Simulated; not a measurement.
Take the following structure.

```
Be Si
1.0
     3.41113    0.00000    0.00000
     0.00000    3.41113    0.00000
     0.00000    0.00000    6.84627
Be Si
6 2
Cartesian
  0.0000 1.7056 1.7116
  1.7056 0.0000 1.7116
  1.7056 1.7056 0.0000
  1.7056 0.0000 5.1347
  0.0000 1.7056 5.1347
  0.0000 0.0000 3.4231
  0.0000 0.0000 0.0000
  1.7056 1.7056 3.4231
```

Q: Characterise the structure given above.

A: The solid is Be$_{3}$Si. Space group: I4/mmm (No. 139). Lattice: body-centred tetragonal. It has 8 atoms to the cell (6 Be, 2 Si). Each Be atom has four Si at 2.41 Å around it. The coordination shell of Si holds twelve Be in a cuboctahedral arrangement at 2.41 Å. The bonds build a three-dimensional framework.

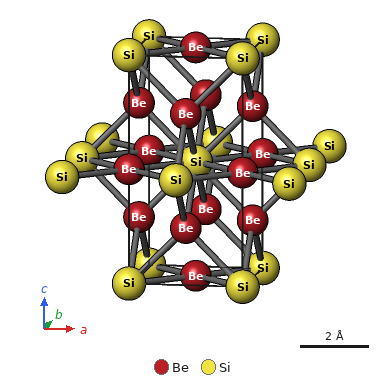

This ball-and-stick model is shown slightly off an axis. The frame is the conventional unit cell; atoms at its boundary are shown with their periodic copies. A few atoms beyond the faces are included. Colours: beryllium red, silicon yellow.

The structure comes from a structure listed in the Materials Project. Earlier steps of the study may have refined or changed the cell and positions. It was set up as input for a calculation with the program.

The PBE single point behind this (4 atoms in its input) lasted 0.5 s of wall time on one thread (processor not recorded). The command was `dft run input.yaml --threads 1 --pin off --max-ram 1331MiB --backend cpu --events-out ev --progress --plain --runs-dir out`. The program was a development build.
